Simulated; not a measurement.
# Al_Ga (−1) in a 54-atom cell of GaN (F-43m), part 2 of 2

How does the lattice of GaN (F-43m) respond to Al_Ga at charge −1, and which states lie at the filling edge? The model is a cell of 54 host atoms with 1 Ga taken out and 1 Al put in.

Plane-wave PAW DFT, r2SCAN; relaxation and single points of a defect supercell at fixed charge in a uniform background.

So far: The starting structure; Relaxation, r2SCAN.

## Step 2: Relaxation, r2SCAN (continued)

Level of this step: plane-wave PAW DFT, r2SCAN; relaxation of all atoms of a defect supercell at fixed charge in a uniform background; PAW set soft_1.

The steps of the relaxation:

| step | energy less that of the first step (eV) | largest force component (eV/Å) |
| --- | --- | --- |
| 1 | 0.0000 | 1.5906 |
| 2 | -0.9824 | 0.9192 |
| 3 | -1.3324 | 0.0187 |
| 4 | -1.3324 | 0.0188 |

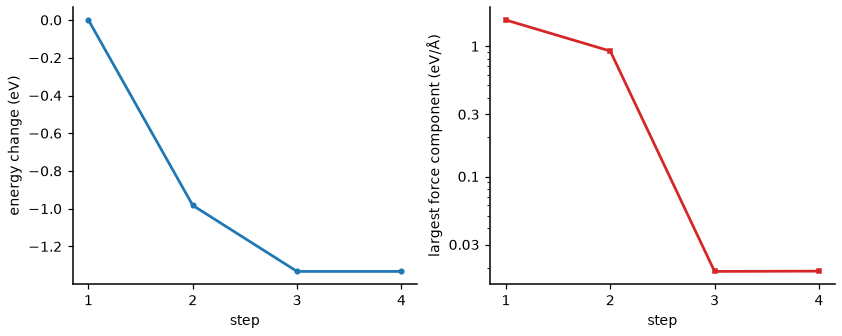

Energy and largest force along the relaxation.

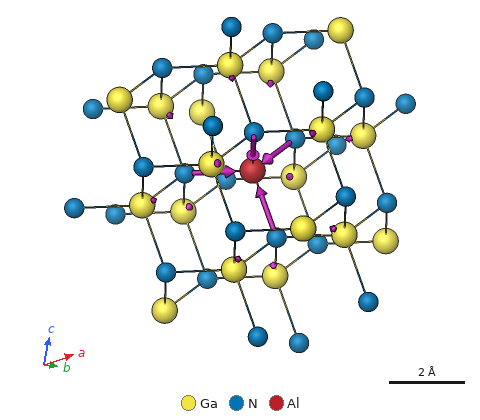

Displacements in the relaxation from the typed sites near the centre, exaggerated, the mean shift taken out; the longest in the cell stands for 0.05 Å.

The atoms that moved most (Å, from the sites as typed, ahead of the random displacement, the mean shift of all atoms taken out):

| atom | dx | dy | dz | length |
| --- | --- | --- | --- | --- |
| N34 | 0.030 | 0.030 | -0.030 | 0.052 |
| N30 | 0.030 | -0.029 | 0.029 | 0.051 |
| N36 | -0.028 | -0.030 | -0.029 | 0.051 |
| N18 | -0.030 | 0.029 | 0.029 | 0.051 |
| Ga53 | 0.002 | -0.006 | -0.006 | 0.009 |
| Ga51 | 0.006 | -0.001 | -0.006 | 0.008 |
| Ga31 | -0.006 | -0.006 | 0.001 | 0.008 |
| Ga29 | 0.005 | 0.001 | 0.006 | 0.008 |

The largest force component ends at 0.0188 eV/Å, within the tolerance of 0.02 eV/Å. The energy fell by 1.33 eV, counted from the randomly displaced start.

Neighbours of Al35 at the end:

| atom | distance (Å) |
| --- | --- |
| N34 | 1.896 |
| N18 | 1.897 |
| N30 | 1.897 |
| N36 | 1.897 |
| Ga29 | 3.173 |
| Ga13 | 3.173 |
| Ga5 | 3.173 |
| Ga53 | 3.173 |
| Ga51 | 3.173 |
| Ga31 | 3.173 |
| Ga21 | 3.173 |
| Ga33 | 3.173 |
| Ga17 | 3.173 |
| Ga47 | 3.174 |
| Ga23 | 3.174 |
| Ga25 | 3.174 |

## Step 3: Single point on the relaxed structure

This run also reports how far each state near the gap is spread, and the spin density at the nuclei.

File qm1_M1.point/input.yaml:

```yaml
crystal:
  checkpoint: "../qm1_M1.relax.run"
  host: checkpoint
total_charge: -1
basis:
  ecutwfc: 500
  xc_grid: 2
hamiltonian:
  xc: r2scan
  pseudopotentials: { kind: paw, paw: { folder: soft_1 } }
kpoints:
  mp_grid: { grid: [2, 2, 2], shift: [0.5, 0.5, 0.5] }
magnetization:
  spin_polarized: true
  initial_magnetization: 1
  spin_locking: { lock_magnetization: hard }
scf:
  occupations: { method: fixed }
  max_iter: 80
output:
  forces: true
  eigenvalues: true
  charged_corrections:
    epsilon: 6.0
    static_epsilon: 10.56
    defect_position: [0.333333, 0.666667, 0.666667]
  eigenstates: { localisation: true }
  populations: true
  efg: {}
  band_densities: [{ bands: [v1, v1] }, { bands: [c1, c1] }]
  write_density: true
  write_potential: true
  volumetric_format: npy
checkpoint:
  read: "../qm1_M1.relax.run"
  write: "../qm1_M1.point.run"
  compress: false
  write_wavefunctions: false
  write_every: 100000
```

Run with:

```
$ dft run input.yaml --threads 4 --pin off --max-ram 7536MiB --backend cpu --events-out ev --progress --plain --runs-dir out
```

Numbers of over 12 decimals in the logs are rounded to 6 here.

Log:

```text
[...]
crystal.checkpoint: the structure is that of <dir>, a `relax` run, at its step 4: its result, under r2scan at a charge of -1 e; 54 atoms read, 0 with a starting moment; crystal.structure_sha256 for this input is
[...]
Crystal: 54 atoms, lattice volume = 614.353 Å³
Basis set: ecut = 500 eV, 15593 PW (Γ), exchange–correlation on 144×144×144 points (8 copies of the dense FFT grid, shifted against one another)
Bands: 293, of which v1, the nominal top of the filled ones, is band 239 counted from 1 (238 counted from 0)
Symmetry: 1 space group operations
[...]
k-points: 4 of 8 (time reversal used)
[...]
Stability of the state it starts from, as read at its close in the collinear treatment: not read, because the mixer in use, unlike msr1, does not test its closes by its own steps (another_mixer); its run was given moments
Starting moments: Σ|m| = 1 μB on 54 of 54 sites; this step starts from the density that it was given
[...]
SCF iter   1: F=—  HF=-109501.277729 eV  |F-HF|=—  |Δ(HF+E_count)|=         —  Δρ=5.09e-7 (↑5.09e-7 ↓4.96e-7)  dr2=3.42e-9  dr2_τ=1.48e-11  dr2_m=2.01e-12  M=1.000 μB ∫|m|=1.086 μB  β_m=1.20  ethr=6.77e-12  ⟨swp⟩=3.0  Hψ=5758  notcnv=0
[...]
SCF iter   2: F=-109501.277729 eV  HF=-109501.277729 eV  |F-HF|=8.51e-9  |Δ(HF+E_count)|=   8.54e-9  Δρ=4.11e-7 (↑4.07e-7 ↓4.11e-7)  dr2=2.24e-9  dr2_τ=7.29e-12  dr2_m=1.13e-13  M=1.000 μB ∫|m|=1.086 μB  ethr=1.00e-12  ⟨swp⟩=5.0  Hψ=9996  notcnv=0
SCF 1 converged in 2 iterations: F = -109501.277729 eV  dr2 = 2.24e-9
[...]
this state was not tested for a lower state beside it, because the mixer in use, unlike msr1, does not test its closes by its own steps (another_mixer; see scf.mixing.algorithm and scf.lower_state_search)
SCF converged after 2 iterations
Magnetization: 1.0000 μB (239.0000 up, 238.0000 down)
Absolute magnetization: 1.0391 μB (∫|ρ↑−ρ↓|, with the PAW one-centre terms)
[...]
Per-site moments (μB) at R_I (Å): [(0.00263819, 0.803133), (0.019759, 0.803339), (0.00259414, 0.803269), [... 51 left out ...]
Free energy (F): -109501.277729 eV
[...]
Internal energy: -109501.277729 eV  (E = F + TS)
E sigma→0 (E₀):  -109501.277729 eV
Fermi energy:    12.678160 (↑ 13.152074, ↓ 9.268119) eV
[...]
--- Forces (eV/Å), atoms counted from 1 ---
  atom   1  Ga    -0.00232025     0.00728512    -0.00359161
  atom   2  N      0.00797126    -0.00749198     0.00384078
  [... 15 atoms left out ...]
  atom  18  N     -0.00477203     0.00716469     0.01497801
  [... 6 atoms left out ...]
  atom  25  Ga     0.00897631     0.00847741     0.01178054
  [... 3 atoms left out ...]
  atom  29  Ga     0.00445186    -0.00103290    -0.00466373
  atom  30  N     -0.00370186    -0.01183565     0.01650602
  atom  31  Ga    -0.00163042     0.00119566    -0.00408092
  [... 2 atoms left out ...]
  atom  34  N      0.00509423     0.00784468    -0.00306478
  atom  35  Al     0.00289461     0.00113940    -0.00486061
  atom  36  N     -0.01880830    -0.00973331    -0.01231444
  [... 10 atoms left out ...]
  atom  47  Ga     0.00784805     0.00120657    -0.00309957
  [... 5 atoms left out ...]
  atom  53  Ga    -0.00856603    -0.00216435     0.00019886
  [... 1 atom left out ...]
  max |Σ_I F_I| component: 3.71e-3 eV/Å
--- PAW observables at the nuclei: V_zz in 10²¹ V/m², potentials from the cell's mean, atoms counted from 1 ---
  [... 34 lines on atoms farther from the defect left out ...]
  atom  18  N  V_zz =    -1.753694   η = 0.0747   by run symmetry: allowed
            electrostatic potential = -518.011991 V   contact ρ = 1412.425101 e/Å³   contact ρ_s (e/Å³): all electrons +0.551068, valence +0.547417
  [... 12 lines on atoms farther from the defect left out ...]
  atom  25  Ga V_zz =    +0.438425   η = 0.4036   by run symmetry: allowed
[...]
atom  29  Ga V_zz =    +0.446795   η = 0.6565   by run symmetry: allowed
[...]
atom  30  N  V_zz =    -1.746727   η = 0.0741   by run symmetry: allowed
[...]
atom  31  Ga V_zz =    +0.421296   η = 0.8054   by run symmetry: allowed
[...]
atom  34  N  V_zz =    -1.752184   η = 0.0751   by run symmetry: allowed
[...]
atom  35  Al V_zz =    +0.020197   η = 0.6633   by run symmetry: allowed
[...]
atom  36  N  V_zz =    -1.627629   η = 0.0022   by run symmetry: allowed
[...]
atom  47  Ga V_zz =    +0.434961   η = 0.4683   by run symmetry: allowed
[...]
atom  53  Ga V_zz =    +0.409260   η = 0.6490   by run symmetry: allowed
[...]
--- Charged-cell corrections in eV (Makov–Payne, q = -1.000 e, ε = 6.000 of the electrons, 10.560 with the ions) ---
[...]
E_corr1          = +0.407697  (monopole, q²α_M/2εL)
  F Makov-Payne    = n/a  (the rows are of the electrons' constant alone; dft place-levels tells what screens the charge)
[...]
--- Band table (eV; the first three rows and the last of 8) ---
[...]
[... further k-points left out ...]
--- Löwdin populations: 54 sites ---
  site symbol       q [e]    m [muB]
     0     Ga     12.1891     0.0132
     1      N      5.8178     0.0228
  [... 15 atoms left out ...]
    17      N      5.8758     0.0204
  [... 6 atoms left out ...]
    24     Ga     12.1922     0.0139
  [... 3 atoms left out ...]
    28     Ga     12.1923     0.0139
    29      N      5.8757     0.0204
    30     Ga     12.1922     0.0139
  [... 2 atoms left out ...]
    33      N      5.8758     0.0204
    34     Al      1.8827     0.0065
    35      N      5.8759     0.0200
  [... 10 atoms left out ...]
    46     Ga     12.1923     0.0139
  [... 5 atoms left out ...]
    52     Ga     12.1925     0.0140
  [... 1 atom left out ...]
  spilling = 0.001782 (of n_electrons = 477.000000)
--- Band densities, each state counted as filled ---
  window                                       electrons  max residual (eV)  cut levels
  bands: [v1, v1]                    1.000000 + 1.000000             1.2e-5           0
  bands: [c1, c1]                    1.000000 + 1.000000             2.3e-5           2
```

The job ended after 2.4 min (4 threads of Arm Neoverse V1, shared host; peak memory 4.7 GiB).

From eigenstates.tsv, first k-point; energies on the run's zero. The participation number counts the atoms that a state is spread over, of 54; bands count from 0.

| spin | band | energy (eV) | occupation | participation | largest share on | share |
| --- | --- | --- | --- | --- | --- | --- |
| down | 232 | 8.558 | 1.00 | 31.2 | N10 | 0.07 |
| down | 233 | 8.589 | 1.00 | 32.3 | N14 | 0.05 |
| down | 234 | 8.813 | 1.00 | 36.4 | N4 | 0.04 |
| down | 235 | 8.815 | 1.00 | 36.4 | N50 | 0.04 |
| down | 236 | 9.267 | 1.00 | 35.0 | N44 | 0.04 |
| down | 237 | 9.268 | 1.00 | 35.0 | N2 | 0.04 |
| down | 238 | 12.204 | 0.00 | 53.3 | N40 | 0.02 |
| down | 239 | 13.943 | 0.00 | 50.7 | Ga51 | 0.03 |
| down | 240 | 13.944 | 0.00 | 50.7 | Ga13 | 0.03 |
| down | 241 | 13.953 | 0.00 | 52.2 | Ga9 | 0.03 |
| down | 242 | 13.982 | 0.00 | 52.5 | Ga37 | 0.03 |
| up | 233 | 8.550 | 1.00 | 32.2 | N14 | 0.05 |
| up | 234 | 8.773 | 1.00 | 36.4 | N4 | 0.04 |
| up | 235 | 8.774 | 1.00 | 36.3 | N50 | 0.04 |
| up | 236 | 9.225 | 1.00 | 35.0 | N44 | 0.04 |
| up | 237 | 9.226 | 1.00 | 35.0 | N2 | 0.04 |
| up | 238 | 12.130 | 1.00 | 53.2 | N10 | 0.02 |
| up | 239 | 13.882 | 0.00 | 50.7 | Ga51 | 0.03 |
| up | 240 | 13.883 | 0.00 | 50.7 | Ga13 | 0.03 |
| up | 241 | 13.892 | 0.00 | 52.5 | Ga9 | 0.02 |
| up | 242 | 13.921 | 0.00 | 52.4 | Ga37 | 0.03 |
| up | 243 | 14.485 | 0.00 | 48.1 | N36 | 0.04 |

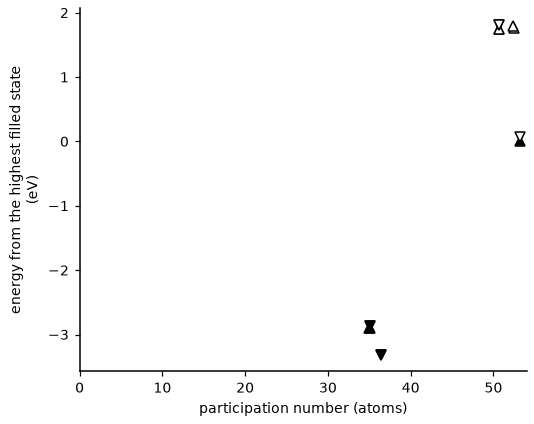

States next to the filling edge at the first k-point: energy against spread. Filled marks are occupied, open marks empty; triangles up and down are the spins.

Löwdin populations of the atoms near the centre, and their excess over far atoms of the same element, which can also hold differences between inequivalent host sites (the log counts sites from 0):

| atom | distance from the centre (Å) | electrons | excess |
| --- | --- | --- | --- |
| Al35 | 0.01 | 1.883 | - |
| N30 | 1.89 | 5.876 | 0.058 |
| N36 | 1.90 | 5.876 | 0.059 |
| N34 | 1.90 | 5.876 | 0.059 |
| N18 | 1.90 | 5.876 | 0.059 |
| Ga47 | 3.17 | 12.192 | 0.003 |
| Ga25 | 3.17 | 12.192 | 0.002 |
| Ga53 | 3.17 | 12.192 | 0.003 |

The atoms' spheres hold 0.60 of the 1 μB, none over 0.03 μB.

Isotropic hyperfine couplings from the contact spin densities (Fermi contact term with core polarisation, no dipolar part), the largest:

| atom | isotope | distance from the centre (Å) | contact spin density (e/Å³) | A (MHz) |
| --- | --- | --- | --- | --- |
| Ga37 | 69Ga | 5.50 | 0.974 | 155.3 |
| Ga41 | 69Ga | 5.50 | 0.932 | 148.6 |
| Ga19 | 69Ga | 5.50 | 0.932 | 148.5 |
| Ga49 | 69Ga | 5.51 | 0.929 | 148.1 |
| Ga39 | 69Ga | 4.50 | 0.912 | 145.5 |
| Ga43 | 69Ga | 4.49 | 0.910 | 145.0 |
| Ga1 | 69Ga | 4.50 | 0.908 | 144.8 |
| Ga47 | 69Ga | 3.17 | 0.906 | 144.4 |
| Ga21 | 69Ga | 3.18 | 0.905 | 144.2 |
| Ga5 | 69Ga | 3.18 | 0.903 | 144.0 |

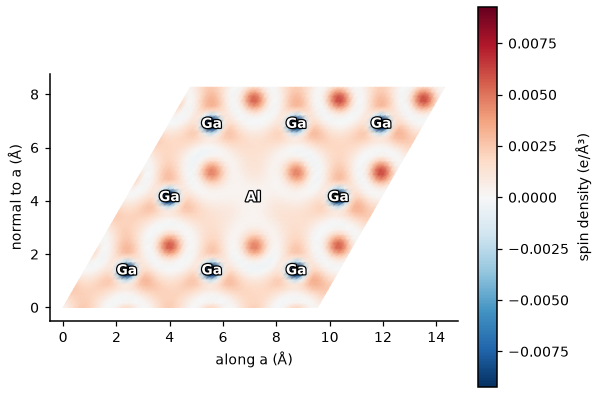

Spin density in the ac plane at fractional y = 0.667, through the centre, with atoms of Ga and Al within 0.45 Å of it.

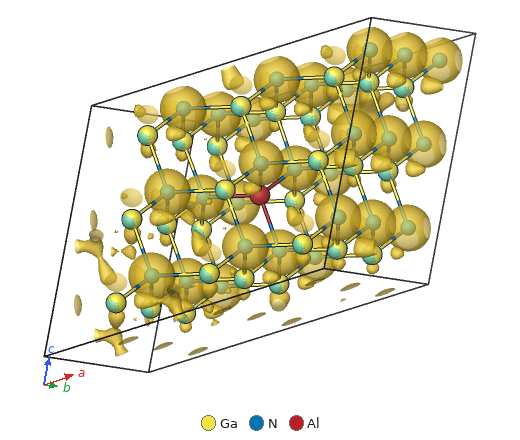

Surfaces of spin density = ±0.003 e/Å³, which hold about 50 % of the integral of its size. The two colours are the two signs.

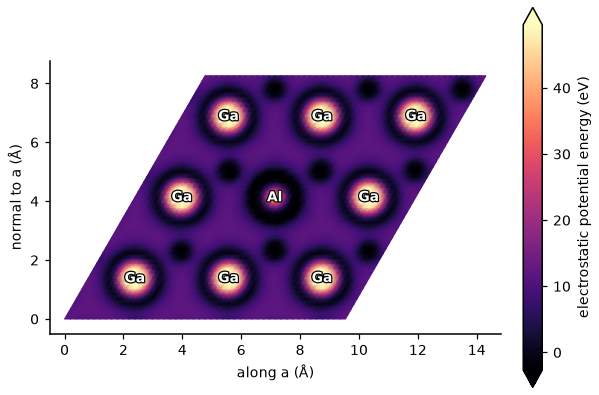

Electrostatic potential energy in the ac plane at fractional y = 0.667, through the centre, with atoms of Ga and Al within 0.45 Å of it. With pseudopotentials it is smooth inside the atoms' cores, unlike the true potential.

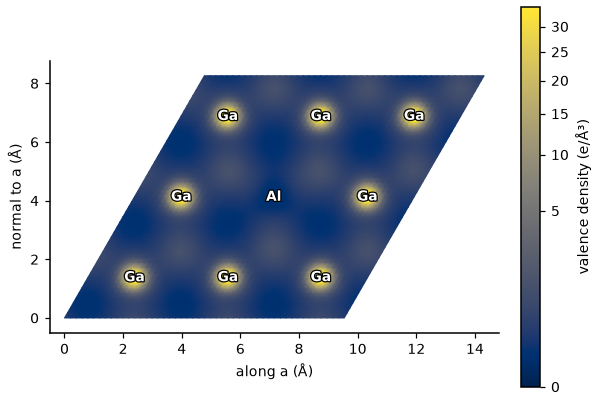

Valence density in the ac plane at fractional y = 0.667, through the centre, with atoms of Ga and Al within 0.45 Å of it. It is the smooth field of the valence electrons, not physical close to the nuclei. The colour scale is stretched toward low values.

From the caveats of place-levels on the r2SCAN run of this state at a 2×2×2 shifted mesh, each cut to its opening words:

- charge −1 (1 μB): it parts from the run at its places by a charge that spreads by about 3.4 Å along one vector (1.3 Å or more is wide), by its potential at epsilon 6, taken for [...]
- charge −1 (1 μB): a band-filling correction moves a carrier to the host's band edge, which changes its energy by -1.517 eV
- charge −1 (1 μB): its alignment with the host at atomic sites is doubtful: the mean over the far sites moves by -0.0556 eV from their farther parts to their nearer, more than [...]
- charge −1 (1 μB): flagged: stability check not made

## Step 4: What came out

- charge: −1
- total moment: 1.00 μB, locked in the input
- energy gained in the first finished relaxation of this state as set up: 1.33 eV, from the randomly displaced start
- largest displacement from the ideal sites: 0.05 Å
- neighbours of Al35: N 1.90, N 1.90, N 1.90, N 1.90, Ga 3.17, Ga 3.17, Ga 3.17, Ga 3.17, Ga 3.17, Ga 3.17, Ga 3.17, Ga 3.17, Ga 3.17, Ga 3.17 Å
- move of Al35 off its site: 0.00 Å
- states at the filling edge: highest filled above lowest empty

What this shows: At charge −1 the cell relaxes by 1.33 eV from its start (a figure that depends in part on that start) in its first finished relaxation; after the last one (r2SCAN) atoms stand up to 0.05 Å from the ideal sites. place-levels (r2SCAN) holds charge −1 at 1 μB, and puts (0/−1) at 2.19 eV (with band filling) above the valence top, with a gap of 2.17 eV. The energy fell by 1.332 eV from the randomly displaced start; against the sites as typed, N34 ends farthest off, by 0.05 Å, once the mean shift is taken out. Against a neutral run at the same places, place-levels reads the difference in charge as wide (3.42 Å where it is widest against the cell, wide from 1.35 Å); the carrier so read can be that of either run. Under r2SCAN at a 2×2×2 shifted mesh, the highest filled level lies above the lowest empty one, over k-points or spin channels, which fixed occupations don't describe. Under r2SCAN at a 2×2×2 shifted mesh, the place-levels run that reads this state adds a band-filling term of -1.52 eV, which it does where it finds carriers beyond a band edge of the host. Under r2SCAN the spin or a carrier reads as spread out; as far as it is, those hyperfine couplings shrink as the cell grows and aren't those of a centre alone. What this leaves open: r2SCAN makes the gap too small and tends to spread out bound carriers.

[Logs are printed without paths, hosts, clocks, repeated set-up lines and the standing remarks that a program may print on its own settings, such as how far it seeks lower states.]

[Hosts, paths, dates, database ids (printed as entryN), source tags and the programs' standing remarks are cut or masked in the printed files.]

[A defect's name tells the site on which it was built; relaxed atoms can leave that site.]

[For some hosts the program warned that the k-mesh of the response run may be too coarse for force constants and the static dielectric constant; such warnings are not shown here.]
